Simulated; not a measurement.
# SiBr (doublet): one geometry, many settings

Aim: run SiBr (doublet) at one geometry under a spread of methods and options, and see what each costs and gives.

Computed with an electronic-structure code, Gaussian basis. Level: the settings change from run to run.

22 further runs of the same task are left out: 2 for a known fault of the program, 8 that didn't finish, 12 set aside as unsound or not needed.

## 1. The system

The geometry is a PBE0/def2-TZVPD stationary point (not a proven minimum) of the parent state, kept for this charge and spin. No spin-orbit coupling is included. The filled d shell of Br may be among the frozen orbitals whatever the setting's name suggests; the logs give the count.

2 atoms, charge 0, spin multiplicity 2.

Atoms are counted from 1 here; the program's logs count them from 0.

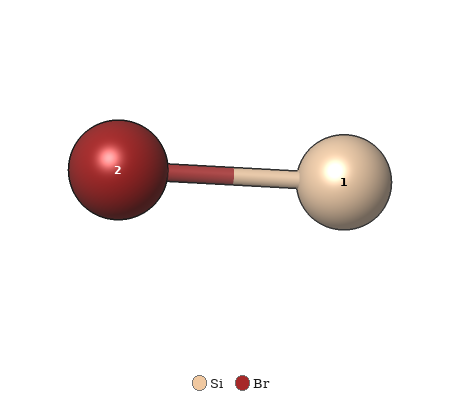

The geometry (silicon light orange, bromine red); atoms are numbered from 1 in the order of the file.

Geometry (Å):

```xyz
2
BrSi
Si    0.00000    0.00000    0.00000
Br    0.00000    0.00000    2.42610
```

## 2. MP2 on ROHF/STO-3G

in.yaml

```yaml
crystal:
  periodic: [false, false, false]
  atoms:
    - {symbol: Si, position_ang: [0.000000, 0.000000, 0.000000]}
    - {symbol: Br, position_ang: [0.000000, 0.000000, 2.426100]}
basis:
  gaussian: {orbitals: STO-3G}
magnetization: {spin_polarized: false, initial_magnetization: 1}
hamiltonian: {pseudopotentials: {relativity: none}}
correlation: {method: mp2, electrons: outside_noble_gas}
scf: {lower_state_search: full}
```

Run with:

```sh
$ dft run in.yaml --threads 1 --pin off --events-out ev --progress --plain --max-ram 2393MiB
```

What it wrote:

```text
Functional definition: HF
  name "HF"
  cite "Fock, Z. Phys. 61, 126 (1930) doi:10.1007/BF01340294"
  parent pbe
  exchange = exact_x
  correlation = 0
268 factors; integrals over basis functions are off by at most 2.1e-5 eV
mean field evaluation 1: about -77013.4548 eV, gradient 9.9e0 eV
mean field evaluation 2: about -77013.4645 eV, gradient 9.9e0 eV
mean field evaluation 4: about -77014.3708 eV, gradient 7.7e-1 eV
mean field evaluation 8: about -77014.3766 eV, gradient 5.7e-7 eV
mean field evaluation 16: about -77014.3375 eV, gradient 2.2e0 eV
mean field evaluation 32: about -77014.3680 eV, gradient 1.4e-1 eV
mean field evaluation 64: about -77014.3778 eV, gradient 9.0e-4 eV
mean field -77014.37663273 eV, -2830.2261390333 hartree, gradient 2.8e-6 eV, S^2 0.750000; 7 other end points of the search recorded, 0 dependent functions left out
mean field evaluation 96: about -77014.3868 eV, gradient 4.2e-1 eV
19 core orbitals not correlated: weight in the atoms' cores, before any rotation towards them, 1.000 or more for the frozen orbitals, at most 0.000 for the correlated occupied ones
reference -77014.37663273 eV, -2830.2261390333 hartree; 6, 5 occupied and 2, 3 virtual orbitals, 268 factors
second order -0.62865287 eV of doubles, -0.00684667 eV of singles
Total energy: -77015.01213227 eV, -2830.2494932107 hartree
```

Wall time 0.66 s (1 thread of Arm Neoverse V1, shared host).

## 3. CCSD(T) on ROHF/def2-SVP

in.yaml

```yaml
crystal:
  periodic: [false, false, false]
  atoms:
    - {symbol: Si, position_ang: [0.000000, 0.000000, 0.000000]}
    - {symbol: Br, position_ang: [0.000000, 0.000000, 2.426100]}
basis:
  gaussian: {orbitals: def2-SVP}
magnetization: {spin_polarized: false, initial_magnetization: 1}
correlation: {method: ccsd_t, electrons: valence}
output: {forces: true}
```

Same command.

What it wrote:

```text
Functional definition: HF
  name "HF"
  cite "Fock, Z. Phys. 61, 126 (1930) doi:10.1007/BF01340294"
  parent pbe
  exchange = exact_x
  correlation = 0
469 factors; integrals over basis functions are off by at most 1.2e-3 eV
mean field evaluation 1: about -77848.8130 eV, gradient 1.1e1 eV
mean field evaluation 2: about -77848.8259 eV, gradient 1.2e1 eV
mean field evaluation 4: about -77849.5185 eV, gradient 1.2e0 eV
mean field evaluation 8: about -77849.5303 eV, gradient 2.8e-4 eV
mean field evaluation 16: about -77849.5024 eV, gradient 1.2e0 eV
mean field evaluation 32: about -77848.8255 eV, gradient 1.2e1 eV
mean field evaluation 64: about -77846.4936 eV, gradient 3.5e-3 eV
mean field evaluation 96: about -77846.4766 eV, gradient 3.1e-1 eV
mean field -77849.53034953 eV, -2860.9174720384 hartree, gradient 9.2e-7 eV, S^2 0.750000; 3 other end points of the search recorded, 0 dependent functions left out
determinant -77849.53034953 eV, -2860.9174720384 hartree, with singles and doubles -77857.89889949 eV, -2861.2250105769 hartree
determinant -77846.49360811 eV, -2860.8058738497 hartree, with singles and doubles -77855.06976205 eV, -2861.1210416937 hartree
14 core orbitals not correlated: weight in the atoms' cores, before any rotation towards them, 1.000 or more for the frozen orbitals, at most 0.000 for the correlated occupied ones
reference -77849.53034953 eV, -2860.9174720384 hartree; 11, 10 occupied and 25, 26 virtual orbitals, 469 factors
second order -7.84290813 eV of doubles, -0.06271513 eV of singles
cycle   1  -8.36789507 eV  change    6.5e-4 eV  update   8.7e-4
cycle   2  -8.36822282 eV  change   -3.3e-4 eV  update   5.6e-4
cycle   3  -8.36789128 eV  change    3.3e-4 eV  update   2.4e-4
cycle   4  -8.36792561 eV  change   -3.4e-5 eV  update   6.4e-5
cycle   5  -8.36800802 eV  change   -8.2e-5 eV  update   2.4e-5
cycle   6  -8.36803255 eV  change   -2.5e-5 eV  update   9.6e-6
cycle   7  -8.36802355 eV  change    9.0e-6 eV  update   4.6e-6
cycle   8  -8.36802129 eV  change    2.3e-6 eV  update   1.9e-6
cycle   9  -8.36802185 eV  change   -5.6e-7 eV  update   5.8e-7
perturbative correction -0.22138240 eV, -0.0081356531 hartree
the calculation of the forces begins
Total energy: -77858.11975378 eV, -2861.2331268223 hartree
Atom 0 at     0.000000     0.000000     0.000000 Å, force    -0.000000    -0.000000     1.664440 eV/Å
Atom 1 at     0.000000     0.000000     2.426100 Å, force     0.000000     0.000000    -1.664440 eV/Å
Dipole moment:     0.000000    -0.000000    -0.407322 e Å
```

It took 7.5 s on 1 thread of Arm Neoverse V1, shared host.

From the report: correlation -8.5894 eV; T1 0.016; largest double amplitude 0.08.

## 4. CCSD on ROHF/aug-cc-pVDZ

in.yaml

```yaml
crystal:
  periodic: [false, false, false]
  atoms:
    - {symbol: Si, position_ang: [0.000000, 0.000000, 0.000000]}
    - {symbol: Br, position_ang: [0.000000, 0.000000, 2.426100]}
basis:
  gaussian: {orbitals: aug-cc-pVDZ}
magnetization: {spin_polarized: false, initial_magnetization: 1}
correlation: {method: ccsd, electrons: outside_noble_gas}
```

Same command.

What it wrote:

```text
Functional definition: HF
  name "HF"
  cite "Fock, Z. Phys. 61, 126 (1930) doi:10.1007/BF01340294"
  parent pbe
  exchange = exact_x
  correlation = 0
673 factors; integrals over basis functions are off by at most 7.2e-4 eV
mean field evaluation 1: about -77859.2354 eV, gradient 1.1e1 eV
mean field evaluation 2: about -77859.2459 eV, gradient 1.1e1 eV
mean field evaluation 4: about -77860.0414 eV, gradient 1.1e0 eV
mean field evaluation 8: about -77860.0562 eV, gradient 2.6e-4 eV
mean field evaluation 16: about -77860.0545 eV, gradient 4.5e-1 eV
mean field evaluation 32: about -77860.0562 eV, gradient 5.4e-3 eV
mean field evaluation 64: about -77857.2215 eV, gradient 1.9e0 eV
mean field evaluation 96: about -77857.2176 eV, gradient 2.7e-2 eV
mean field -77860.05615557 eV, -2861.3042882757 hartree, gradient 8.5e-6 eV, S^2 0.750000; 4 other end points of the search recorded, 0 dependent functions left out
mean field evaluation 128: about -77860.1581 eV, gradient 1.5e0 eV
determinant -77860.05615557 eV, -2861.3042882757 hartree, with singles and doubles -77865.85473800 eV, -2861.5173822495 hartree
determinant -77857.21764346 eV, -2861.1999748797 hartree, with singles and doubles -77863.27106511 eV, -2861.4224340221 hartree
19 core orbitals not correlated: weight in the atoms' cores, before any rotation towards them, 1.000 or more for the frozen orbitals, at most 0.000 for the correlated occupied ones
reference -77860.05615557 eV, -2861.3042882757 hartree; 6, 5 occupied and 38, 39 virtual orbitals, 673 factors
second order -5.00974196 eV of doubles, -0.06892094 eV of singles
cycle   1  -5.79122803 eV  change   -9.7e-2 eV  update   1.8e-2
cycle   2  -5.79889355 eV  change   -7.7e-3 eV  update   5.4e-3
cycle   3  -5.79978370 eV  change   -8.9e-4 eV  update   2.6e-3
cycle   4  -5.80089047 eV  change   -1.1e-3 eV  update   9.8e-4
cycle   5  -5.80094707 eV  change   -5.7e-5 eV  update   5.3e-4
cycle   6  -5.80104698 eV  change   -1.0e-4 eV  update   2.0e-4
cycle   7  -5.80103798 eV  change    9.0e-6 eV  update   6.7e-5
cycle   8  -5.80103164 eV  change    6.3e-6 eV  update   2.0e-5
cycle   9  -5.80102629 eV  change    5.3e-6 eV  update   8.4e-6
Total energy: -77865.85718187 eV, -2861.5174720599 hartree
```

Wall time 5 s (1 thread of Arm Neoverse V1, shared host).

From the report: correlation -5.8010 eV; T1 0.024; largest double amplitude 0.05.

## 5. NEVPT2(3,9)/6-31G

in.yaml

```yaml
crystal:
  periodic: [false, false, false]
  atoms:
    - {symbol: Si, position_ang: [0.000000, 0.000000, 0.000000]}
    - {symbol: Br, position_ang: [0.000000, 0.000000, 2.426100]}
basis:
  gaussian: {orbitals: 6-31G}
magnetization: {spin_polarized: false, initial_magnetization: 1}
correlation: {method: sc_nevpt2, electrons: outside_noble_gas, active_space: {window: {electrons: 3, orbitals: 9}}}
output: {forces: true}
```

Launched as before.

What it wrote:

```text
Functional definition: HF
  name "HF"
  cite "Fock, Z. Phys. 61, 126 (1930) doi:10.1007/BF01340294"
  parent pbe
  exchange = exact_x
  correlation = 0
404 factors; integrals over basis functions are off by at most 6.2e-4 eV
mean field evaluation 1: about -77849.2084 eV, gradient 1.0e1 eV
mean field evaluation 2: about -77849.2113 eV, gradient 1.0e1 eV
mean field evaluation 4: about -77849.8686 eV, gradient 1.0e0 eV
mean field evaluation 8: about -77849.8765 eV, gradient 3.5e-4 eV
mean field evaluation 16: about -77849.8765 eV, gradient 5.2e-4 eV
mean field -77849.87650030 eV, -2860.9301928444 hartree, gradient 1.8e-6 eV, S^2 0.750000; 3 other end points of the search recorded, 0 dependent functions left out
reference -77849.87650030 eV, -2860.9301928444 hartree; 25, 24 occupied and 17, 18 virtual orbitals, 404 factors
state -77850.52801126 eV, -2860.9541354308 hartree
state -77850.52801126 eV, -2860.9541354308 hartree; corrected -77851.84660554 eV, -2861.0025928768 hartree
WARN: 1 active orbitals are nearly empty or full. The corrections depend on them more than the energy does, and are more stable in an active space without them
the calculation of the forces begins
Total energy: -77851.84660554 eV, -2861.0025928768 hartree
Atom 0 at     0.000000     0.000000     0.000000 Å, force     0.000000     0.000000     0.246925 eV/Å
Atom 1 at     0.000000     0.000000     2.426100 Å, force    -0.000000    -0.000000    -0.246925 eV/Å
Dipole moment:    -0.000000    -0.000000    -0.672270 e Å
```

It took 17 s on 1 thread of Arm Neoverse V1, shared host.

From the report: 160 determinants; active occupations 1.94, 1.00, 0.04, 0.01, 0.00, 0.00, 0.00, 0.00, 0.00. The report marks this result as in doubt.

## 6. The runs in one table

Where basis and cores are those of an earlier UCCSDT(Q)/aug-cc-pVDZ run (-77866.1069 eV), and the state is the same kind, the miss against it is given. † marks a result that the program doubts.

```tsv
level	correlated	functions	energy (eV)	from UCCSDT(Q) (meV)	time
MP2 on ROHF/STO-3G	outside noble gas	27	-77015.0121		0.66 s
CCSD(T) on ROHF/def2-SVP	valence	50	-77858.1198		7.5 s
CCSD on ROHF/aug-cc-pVDZ	outside noble gas	63	-77865.8572	249.7	5 s
NEVPT2(3,9)/6-31G †	outside noble gas	42	-77851.8466		17 s
```

## 7. Results

| quantity | value |
| --- | --- |
| runs | 4 |
| quickest | MP2 on ROHF/STO-3G, 0.66 s |
| slowest | NEVPT2(3,9)/6-31G †, 17 s |

**Reading.** Total energies in different bases, with other cores or another treatment of relativity can't be set against each other. NEVPT2(3,9)/6-31G † took 25 times as long as MP2 on ROHF/STO-3G; the jobs differ in more than the method.
